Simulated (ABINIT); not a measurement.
# Workfunction calculation, with input and output: Fe (part 1 of 2)

The run: workfunction calculation of Fe (slab, 6 atoms in the cell). Method and program: Kohn-Sham DFT of a periodic cell, PBE, JTH PAW PBE v2.0, spin-polarised (ABINIT 10.8.3).

The structure derives from an entry of the Crystallography Open Database.

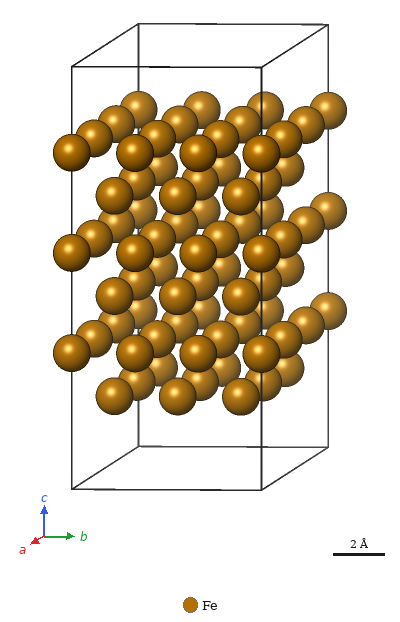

The input geometry (spheres-only view of the 3 × 3 repeat of the cell, with the vacuum cut short, seen slightly off an axis). An atom can appear more than once, as a periodic image.

Input
```
# Pseudopotentials
pp_dirpath "./"
pseudos "Fe.GGA_PBE-JTH.xml"

# Structure
acell 4.7099932891 4.7099932891 47.5743589531
rprim
     1.0000000000     0.0000000000     0.0000000000
    -0.3333333333     0.9428090416     0.0000000000
     0.0000000000     0.0000000000     1.0000000000
ntypat 1
znucl 26
natom 6
typat 1 1 1 1 1 1
xred
     0.5000000000     0.5000000000     0.2979114432
     0.0000000000     0.0000000000     0.3787468659
     0.5000000000     0.5000000000     0.4595822886
     0.0000000000     0.0000000000     0.5404177114
     0.5000000000     0.5000000000     0.6212531341
     0.0000000000     0.0000000000     0.7020885568
chkprim 0
chksymtnons 0
tolsym 1.0e-6

# Plane-wave basis
ecut 26.0
pawecutdg 48.0
pawxcdev 0

# k points
kptopt 1
ngkpt 7 7 1
nshiftk 1
shiftk 0.0 0.0 0.0

# Exchange and correlation
ixc 11

# Bands and occupations
nband 63
occopt 3
tsmear 0.00183747

# Spin
nsppol 2
spinat
     0.0000000000     0.0000000000     3.0000000000
     0.0000000000     0.0000000000     3.0000000000
     0.0000000000     0.0000000000     3.0000000000
     0.0000000000     0.0000000000     3.0000000000
     0.0000000000     0.0000000000     3.0000000000
     0.0000000000     0.0000000000     3.0000000000

# SCF cycle
nstep 120
tolvrs 1.0e-9

# Output
iomode 3
prtwf 0
prteig 0
prtebands 0
enunit 1
prtden 1
prtvha 1
prtvclmb 1
prtpot 1
```

Hardware: 4 threads of Arm Neoverse V2, 24 GiB of memory available, shared host.

Run as:
```bash
mpirun --bind-to none -np 4 abinit run.abi > log 2>&1
```

The program's output
```
.Version 10.8.3 of ABINIT
 Symmetries : space group Cm m a (# 67); Bravais oC (1-face-center ortho.)
================================================================================
 Values of the parameters that define the memory need of the present run
     intxc =       0    ionmov =       0      iscf =      17    lmnmax =      18
     lnmax =       6     mgfft =     225  mpssoang =       3    mqgrid =   14838
     natom =       6  nloc_mem =       2    nspden =       2   nspinor =       1
    nsppol =       2      nsym =       8    n1xccc =       1    ntypat =       1
    occopt =       3   xclevel =       2
       mpw =        6338          nfft =      129600          nkpt =          16
Pmy_natom=         2
 PAW method is used; the additional fine FFT grid is defined by:
   mgfftf=       300    nfftf =    270000
================================================================================
================================================================================

--------------------------------------------------------------------------------
------------- Echo of variables that govern the present computation ------------
--------------------------------------------------------------------------------
 -outvars: echo values of preprocessed input variables --------
            acell      4.7099932891E+00  4.7099932891E+00  4.7574358953E+01 Bohr
              amu      5.58470000E+01
          chkprim           0
      chksymtnons           0
             ecut      2.60000000E+01 Hartree
           enunit           1
              ixc          11
         kptrlatt        7    0    0      0    7    0      0    0    1
          kptrlen      3.29699530E+01
            natom           6
            nband          63
            ngfft          24      24     225
          ngfftdg          30      30     300
             nkpt          16
           nspden           2
           nsppol           2
            nstep         120
             nsym           8
           ntypat           1
           occopt           3
        pawecutdg      4.80000000E+01 Hartree
         pawxcdev           0
        prtebands           0
           prteig           0
           prtpot           1
         prtvclmb           1
           prtvha           1
            prtwf           0
            rprim      1.0000000000E+00  0.0000000000E+00  0.0000000000E+00
                      -3.3333333330E-01  9.4280904160E-01  0.0000000000E+00
                       0.0000000000E+00  0.0000000000E+00  1.0000000000E+00
          spgroup          67
           spinat      0.0000000000E+00  0.0000000000E+00  3.0000000000E+00
                       0.0000000000E+00  0.0000000000E+00  3.0000000000E+00
                       0.0000000000E+00  0.0000000000E+00  3.0000000000E+00
                       0.0000000000E+00  0.0000000000E+00  3.0000000000E+00
                       0.0000000000E+00  0.0000000000E+00  3.0000000000E+00
                       0.0000000000E+00  0.0000000000E+00  3.0000000000E+00
           tolsym      1.00000000E-06
           tolvrs      1.00000000E-09
           tsmear      1.83747000E-03 Hartree
            typat      1  1  1  1  1  1
           useylm           1
           xangst      8.3080703684E-01  1.1749385792E+00  7.4999999951E+00
                       0.0000000000E+00  0.0000000000E+00  9.5350533094E+00
                       8.3080703684E-01  1.1749385792E+00  1.1570106624E+01
                       0.0000000000E+00  0.0000000000E+00  1.3605159941E+01
                       8.3080703684E-01  1.1749385792E+00  1.5640213255E+01
                       0.0000000000E+00  0.0000000000E+00  1.7675266569E+01
            xcart      1.5699977631E+00  2.2203121294E+00  1.4172945935E+01
                       0.0000000000E+00  0.0000000000E+00  1.8018639351E+01
                       1.5699977631E+00  2.2203121294E+00  2.1864332766E+01
                       0.0000000000E+00  0.0000000000E+00  2.5710026187E+01
                       1.5699977631E+00  2.2203121294E+00  2.9555719602E+01
                       0.0000000000E+00  0.0000000000E+00  3.3401413018E+01
             xred      5.0000000000E-01  5.0000000000E-01  2.9791144320E-01
                       0.0000000000E+00  0.0000000000E+00  3.7874686590E-01
                       5.0000000000E-01  5.0000000000E-01  4.5958228860E-01
                       0.0000000000E+00  0.0000000000E+00  5.4041771140E-01
                       5.0000000000E-01  5.0000000000E-01  6.2125313410E-01
                       0.0000000000E+00  0.0000000000E+00  7.0208855680E-01
            znucl       26.00000

================================================================================

 chkinp: Checking input parameters for consistency.

================================================================================
== DATASET  1 ==================================================================

--- !DatasetInfo
iteration_state: {dtset: 1, }
dimensions: {natom: 6, nkpt: 16, mband: 63, nsppol: 2, nspinor: 1, nspden: 2, mpw: 6338, }
cutoff_energies: {ecut:  26.0, pawecutdg:  48.0, }
electrons: {nelect:   9.60000000E+01, charge:   0.00000000E+00, occopt:   3.00000000E+00, tsmear:   1.83747000E-03, }
meta: {optdriver: 0, ionmov: 0, optcell: 0, iscf: 17, paral_kgb: 0, }
...

 Exchange-correlation functional for the present dataset will be:
  GGA: Perdew-Burke-Ernzerhof functional - ixc=11
  J.P.Perdew, K.Burke, M.Ernzerhof, PRL 77, 3865 (1996)

 Real(R)+Recip(G) space primitive vectors, cartesian coordinates (Bohr,Bohr^-1):
 R(1)=  4.7099933  0.0000000  0.0000000  G(1)=  0.2123145  0.0750645  0.0000000
 R(2)= -1.5699978  4.4406243  0.0000000  G(2)=  0.0000000  0.2251936  0.0000000
 R(3)=  0.0000000  0.0000000 47.5743590  G(3)=  0.0000000  0.0000000  0.0210197
 Unit cell volume ucvol=  9.9503249E+02 bohr^3
 Angles (23,13,12)=  9.00000000E+01  9.00000000E+01  1.09471221E+02 degrees

 Coarse grid specifications (used for wave-functions):

 getcut: wavevector=  0.0000  0.0000  0.0000  ngfft=  24  24 225
         ecut(hartree)=     26.000   => boxcut(ratio)=   2.05127

 Fine grid specifications (used for densities):

 getcut: wavevector=  0.0000  0.0000  0.0000  ngfft=  30  30 300
         ecut(hartree)=     48.000   => boxcut(ratio)=   2.02191

--- Pseudopotential description ------------------------------------------------
- pspini: atom type   1  psp file is ./Fe.GGA_PBE-JTH.xml
 Pseudopotential format is: paw10
 basis_size (lnmax)=  6 (lmn_size= 18), orbitals=   0   0   1   1   2   2
 Spheres core radius: rc_sph= 2.11531574
 Shapefunction is SIN type: shapef(r)=[sin(pi*r/rshp)/(pi*r/rshp)]**2
 Radius for shape functions =  1.80687083
 Compensation charge density is not taken into account in XC energy/potential

   1.79020868E+04                                ecore*ucvol(ha*bohr**3)
--------------------------------------------------------------------------------

================================================================================

--- !BeginCycle
iteration_state: {dtset: 1, }
solver: {iscf: 17, nstep: 120, nline: 4, wfoptalg: 10, }
tolerances: {tolvrs: 1.00E-09, }
...

     iter   Etot(hartree)      deltaE(h)  residm     nres2   difmagsph maxmagsph
 ETOT  1  -746.66916983055    -7.467E+02 2.496E+00 1.430E+03 1.198E+00 1.198E+00
 ETOT  2  -752.53086572104    -5.862E+00 6.836E-02 3.088E+03 1.842E+00 3.040E+00
 ETOT  3  -749.59385223370     2.937E+00 2.720E-01 2.894E+03 2.893E+00 3.468E-01
 ETOT  4  -746.79216570141     2.802E+00 9.440E-02 3.685E+02 1.568E+00 1.767E+00
 ETOT  5  -747.13339753051    -3.412E-01 1.063E-01 1.177E+03 1.129E+00 1.472E+00
 ETOT  6  -746.66848712949     4.649E-01 3.975E-02 9.747E+01 1.788E+00 2.427E+00
 ETOT  7  -746.61215719283     5.633E-02 9.714E-02 2.534E+01 4.352E-01 2.359E+00
 ETOT  8  -746.61358505737    -1.428E-03 8.719E-03 1.974E+01 1.215E-01 2.399E+00
 ETOT  9  -746.60929841579     4.287E-03 3.564E-03 1.370E+01 8.027E-02 2.480E+00
 ETOT 10  -746.58652148066     2.278E-02 6.040E-03 1.102E+00 1.817E-01 2.661E+00
[... 75 further cycles ...]
 ETOT 86  -746.58178252892     1.377E-07 1.693E-05 9.352E-09 2.060E-07 2.699E+00
 ETOT 87  -746.58178246415     6.478E-08 2.708E-05 9.257E-09 2.190E-07 2.699E+00
 ETOT 88  -746.58178264323    -1.791E-07 2.375E-05 4.547E-09 6.644E-07 2.699E+00
 ETOT 89  -746.58178286788    -2.246E-07 2.395E-05 1.477E-09 9.283E-07 2.699E+00
 ETOT 90  -746.58178284333     2.456E-08 1.675E-05 1.443E-09 3.807E-07 2.699E+00
 ETOT 91  -746.58178283656     6.772E-09 1.342E-05 1.912E-09 2.913E-07 2.699E+00
 ETOT 92  -746.58178286937    -3.281E-08 1.469E-05 1.260E-09 3.383E-07 2.699E+00
 ETOT 93  -746.58178289379    -2.443E-08 1.063E-05 1.033E-09 8.559E-08 2.699E+00
 ETOT 94  -746.58178289241     1.384E-09 8.966E-06 1.031E-09 6.095E-08 2.699E+00
 ETOT 95  -746.58178289680    -4.394E-09 7.205E-06 9.903E-10 6.583E-08 2.699E+00

 At SCF step   95       nres2   =  9.90E-10 < tolvrs=  1.00E-09 =>converged.

 Cartesian components of stress tensor (hartree/bohr^3)
  sigma(1 1)=  1.53189891E-04  sigma(3 2)=  0.00000000E+00
  sigma(2 2)=  1.51500487E-04  sigma(3 1)=  0.00000000E+00
  sigma(3 3)=  1.03593547E-04  sigma(2 1)= -2.38917866E-06
```

Time and hardware: the ABINIT run behind this took 17 min of wall time on 4 MPI ranks of Arm Neoverse V2. The machine was shared with other jobs.
